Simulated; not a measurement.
# Single-point calculation of Ti$_{2}$C

- system: Ti$_{2}$C (3 atoms in the cell)
- method: DFT PBEsol, scalar-relativistic, plane waves, PAW, no spin polarisation

The structure derives from a Materials Project entry. It belongs to a series of runs on one base structure; here: ratio of the length along z to the lengths across it x 0.85, volume and fractional coordinates fixed. Figures and captions count atoms from 1; the log counts them from 0 in places.

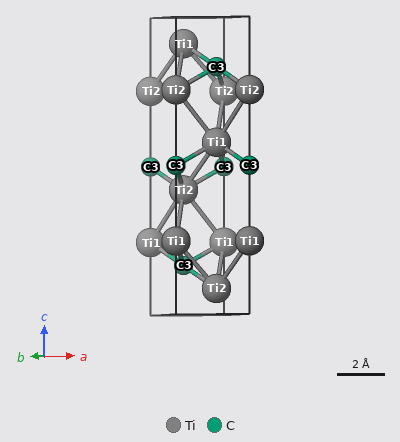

Figure 1. The structure (ball-and-stick view of the cell 3 times as large as that of the calculation, set on its symmetry axes, seen at an oblique angle; atoms are numbered from 1 in the order of the input). An atom can appear more than once, as a periodic image. Near neighbours in the periodic cell (some may lie outside the picture): Ti has 3 C at 2.12 Å and 6 Ti at 2.76 to 2.92 Å; C has 6 Ti at 2.12 Å.

Input:
```yaml
crystal:
  lattice:
    - [1.6113741971, 0.9303273264, 4.2826639173]
    - [-1.6113741971, 0.9303273264, 4.2826639173]
    - [0.0, -1.8606546529, 4.2826639173]
  atoms:
    - { symbol: Ti, position: [0.2458180107, 0.2458180107, 0.2458180107] }
    - { symbol: Ti, position: [0.7541819893, 0.7541819893, 0.7541819893] }
    - { symbol: C, position: [0.5, 0.5, 0.5] }
basis:
  ecutwfc: 420
kpoints:
  mp_grid: { grid: [24, 24, 24] }
hamiltonian:
  xc: pbesol
scf:
  occupations: { method: gaussian, width: 0.15 }
output:
  forces: true
  stress: true
  eigenvalues: true
```

Hardware: 1 thread of Intel Xeon @ 2.50GHz (Skylake/Cascade Lake), 189 GiB of memory available, shared host.

Launched with:
```bash
dft run input.yaml --threads 1 --pin off --max-ram 2560MiB --backend cpu --events-out ev --progress --plain --runs-dir out
```

What the program printed:
```
basis.fft_grid_basis auto: the FFT boxes are laid along the combinations [[1, 0, -1], [0, 1, -1], [0, 0, 1]] of the cell's own vectors, 3.223, 3.223 and 4.669 Å long. The dense box has 24×24×32 points. Along the cell's own vectors, as sized, it would have 32×32×32, 1.78 times as many. Of the 12 symmetry operations that the crystal satisfies within crystal.symmetry.tolerance (time reversal apart; of a slab, those that keep its plane) the dense box along the cell's own vectors carries 12, and the one as laid loses 8 of those. basis.fft_grid_basis: typed keeps the cell's own vectors: state it where this run's energies or levels are differenced outside the engine with another run's, or held beside a run that keeps those vectors.
Engine: dft, x86_64-unknown-linux-gnu
Pseudopotentials: kind: paw
Pseudopotential: Ti, paw, valence charge 12, recommended cutoff 420 eV (normal), Ti.paw
Pseudopotential: C, paw, valence charge 4, recommended cutoff 420 eV (normal), C.paw
Functional definition: PBEsol
  exchange = pbesol_x
  correlation = pbesol_c
Crystal: 3 atoms, lattice volume = 38.521 Å³
Basis set: ecut = 420 eV, 771 PW (Γ), FFT grids on a1−a3, a2−a3, a3, exchange–correlation on 48×48×64 points (8 copies of the dense FFT grid, shifted against one another)
Bands: 18, of which v1, the nominal top of the filled ones, is band 14 counted from 1 (13 counted from 0)
Symmetry: 12 space group operations
Space group: R-3m (ITA 166), of the structure as read, at distance tolerance 3.4e-5 Å
k-points: 1313 of 13824
Non-local potential: Ti, projectors of the file, l = 0: 3, l = 1: 2, l = 2: 3, l = 3: 1
Non-local potential: C, projectors of the file, l = 0: 2, l = 1: 2, l = 2: 1
PAW form: soft (Blöchl's): semilocal exchange-correlation on the pseudo side does not see the compensation charge
PAW frozen core: Ti, regenerated for the run's functional, and the local potential with it (the file was generated under x = pbe(κ = 0.804, μ = 0.2195149727645171), c = pbe(β = 0.06672455060314922))
PAW frozen core: C, regenerated for the run's functional, and the local potential with it (the file was generated under x = pbe(κ = 0.804, μ = 0.2195149727645171), c = pbe(β = 0.06672455060314922))
PAW one-centre angular grid: Ti, 590 points (default); XC on 64 Gauss nodes
PAW one-centre angular grid: C, 110 points (default); XC on 64 Gauss nodes
Initial density: superposition of atomic densities (neutral atoms: chi_scale 0, normalization atom), corrected by the library's trained network
Initial wavefunctions: pseudopotential atomic-orbital guess
Functional: x = pbesol(κ = 0.804, μ = 0.12345679012345678), c = pbesol(β = 0.046)
SCF iter   1: F=—  HF=-5196.231012 eV  |F-HF|=—  |Δ(HF+E_count)|=         —  Δρ=8.86e-3  dr2=2.12e-2  ethr=1.77e-3  ⟨swp⟩=3.7  Hψ=96972  notcnv=0
preconditioner: auto → Kerker (q_TF=auto, 2.587 Å⁻¹)  [metal: Δε(μ)=0.004 eV  Ē_g=5.403 eV  σ=0.150 eV  W_gap=0.02  n_scr=14 (ndim 8)  ℏωp=20.7 eV  f_vac=0.000  D(μ)=1.79/eV (n_scr^D=14)]
SCF iter   2: F=—  HF=-5196.224203 eV  |F-HF|=—  |Δ(HF+E_count)|=   6.81e-3  Δρ=4.10e-3  dr2=5.09e-3  ethr=7.57e-5  ⟨swp⟩=2.7  Hψ=48698  notcnv=0  defer=5
SCF iter   3: F=—  HF=-5196.222542 eV  |F-HF|=—  |Δ(HF+E_count)|=   1.66e-3  Δρ=8.94e-4  dr2=4.32e-4  ethr=1.82e-5  ⟨swp⟩=2.0  Hψ=31404  notcnv=0  defer=5
SCF iter   4: F=—  HF=-5196.222454 eV  |F-HF|=—  |Δ(HF+E_count)|=   8.80e-5  Δρ=2.35e-4  dr2=3.63e-5  ethr=1.54e-6  ⟨swp⟩=2.0  Hψ=30458  notcnv=0  defer=5
SCF iter   5: F=—  HF=-5196.222448 eV  |F-HF|=—  |Δ(HF+E_count)|=   5.19e-6  Δρ=5.01e-5  dr2=1.85e-6  ethr=1.30e-7  ⟨swp⟩=2.1  Hψ=30392  notcnv=0  defer=5
SCF iter   6: F=-5196.222448 eV  HF=-5196.222448 eV  |F-HF|=3.37e-8  |Δ(HF+E_count)|=   3.88e-7  Δρ=1.35e-5  dr2=6.19e-8  ethr=3.57e-10  ⟨swp⟩=3.1  Hψ=93329  notcnv=0
the search or the solves at the SCF's close seem to have found levels that the self-consistency loop had missed (the run counts 1). By its estimate they hold under 1e-12 electrons; where the run keeps them, the occupations were computed again with them
SCF 1 converged in 6 iterations: F = -5196.222448 eV  dr2 = 6.19e-8
  greatest PAW one-centre occupation: 0.999 electrons in one spin orbital (limit 2), on the Ti atom at site 1 (counted from 0), in its partial waves of l = 0
```

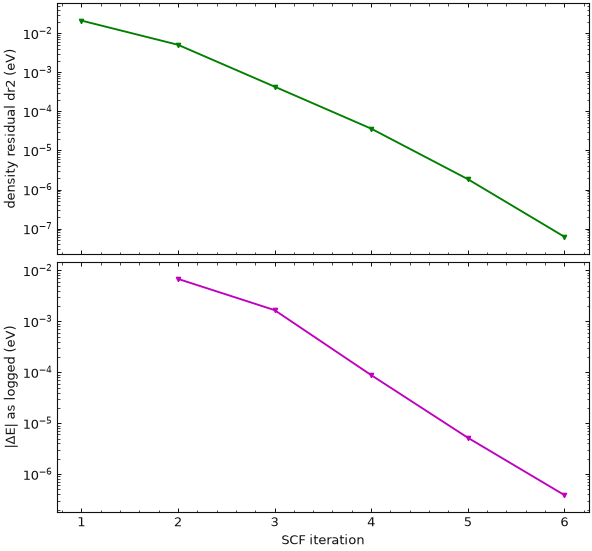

Figure 2. Convergence of the self-consistent field: density residual dr2 and size of the energy change against the SCF iteration. The residual falls at every step.

```
SCF converged after 6 iterations
Free energy (F): -5196.222448 eV
Harris-Foulkes:  -5196.222448 eV  (|F-HF|=3.37e-8)
Internal energy: -5196.201805 eV  (E = F + TS)
E sigma→0 (E₀):  -5196.212126 eV
Entropy (-TS):   -0.020643 eV (-6.881 meV/atom)
Fermi energy:    13.490958 eV
--- Per-component energies (eV) ---
  E_band       = -281.821519
  E_kinetic    = 635.570613
  E_local      = -1711.073960  (includes V_loc(G=0)·N_el)
  E_nonlocal   = 43.179607
  E_hartree    = 700.843489
  E_xc         = -243.171858
  E_vxc        = -305.117941  (∫ρ·V_xc dr)
  E_paw        = -2139.195165  (= ΣΔE_a)
  E_vpaw       = -346.068948  (= ΣTr[D̂ρ^β])
  E_aug_tail   = 0.000243  (compensation charges beyond the density's cutoff)
  E_ewald      = -2482.654642
  E_core_change = 0.299869  (= ΣΔE_core)
  E_smearing   = -0.020643  (= −TS)
  E_closure    = 0.000000  (closes the sum)
  Σ components = -5196.222448   (vs F -5196.222448, Δ=0.00e0)
--- Forces (eV/Å), atoms counted from 1 ---
  atom   1  Ti     0.00000000    -0.00000000     0.70705211
  atom   2  Ti     0.00000000     0.00000000    -0.70705211
  atom   3  C      0.00000000     0.00000000     0.00000000
  max |Σ_I F_I| component: 2.10e-30 eV/Å
--- Stress (GPa, compression-positive) ---
       -9.249258       0.000000       0.000000
        0.000000      -9.249258      -0.000000
        0.000000      -0.000000      16.493667
  P = ⅓ Tr σ = -0.6683 GPa (-6.683 kbar)
--- Band table (eV; the first three rows and the last of 1313) ---
  k-point 0: bands = ["-42.8034", "-42.6208", "-19.5356", "-19.0693", "-19.0693", "-18.8950", "-18.8950", "-18.7798", "2.3166", "8.8377", "10.3890", "10.3890", "12.5158", "13.4120", "13.4120", "15.8055", "15.9392", "15.9392"]
  k-point 1: bands = ["-42.8021", "-42.6211", "-19.5322", "-19.0729", "-19.0699", "-18.8996", "-18.8963", "-18.7823", "2.3398", "8.8657", "10.3227", "10.3997", "12.5756", "13.3986", "13.4295", "15.7948", "15.8674", "15.9431"]
  k-point 2: bands = ["-42.7985", "-42.6221", "-19.5222", "-19.0835", "-19.0716", "-18.9131", "-18.9003", "-18.7898", "2.4079", "8.9485", "10.1547", "10.4307", "12.7145", "13.3637", "13.4819", "15.6500", "15.7908", "15.9555"]
  k-point 1312: bands = ["-42.7447", "-42.6805", "-19.2674", "-19.0688", "-19.0093", "-19.0093", "-18.9569", "-18.9569", "2.7578", "8.0355", "10.6803", "10.6803", "13.6883", "14.3241", "14.3241", "14.5098", "15.2389", "15.2389"]
```

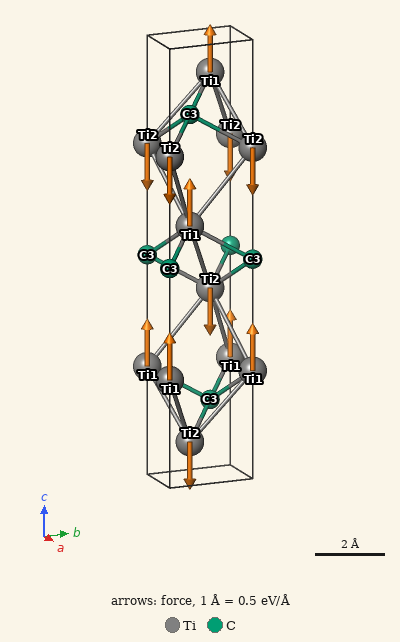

Figure 3. Forces on the atoms as orange arrows (ball-and-stick view of the cell 3 times as large as that of the calculation, set on its symmetry axes, seen slightly off an axis; atoms are numbered from 1 in the order of the input). The largest act on Ti1, Ti2 (0.71 eV/Å). The geometry is not a stationary point of this energy.

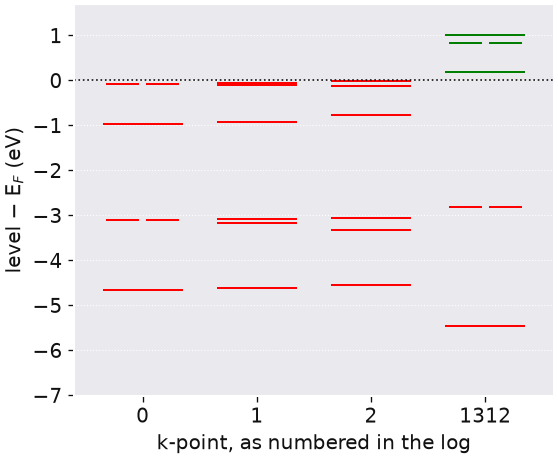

Figure 4. Kohn–Sham levels near the Fermi level (dotted) at the few k-points that the log prints; levels within 0.02 eV of each other stand side by side. The system is metallic on the full mesh.

Results in brief:

```csv
quantity,value
outcome,converged
space group (tolerance 0.01 Å),R-3m (166)
electrons treated,28
free energy,−5196.2224 eV
Fermi energy,13.491 eV
gap on the k-point mesh,none (metallic)
pressure,−0.67 GPa
largest force (length of the vector),0.707 eV/Å
wall time,1.9 min
peak memory,0.99 GiB
```
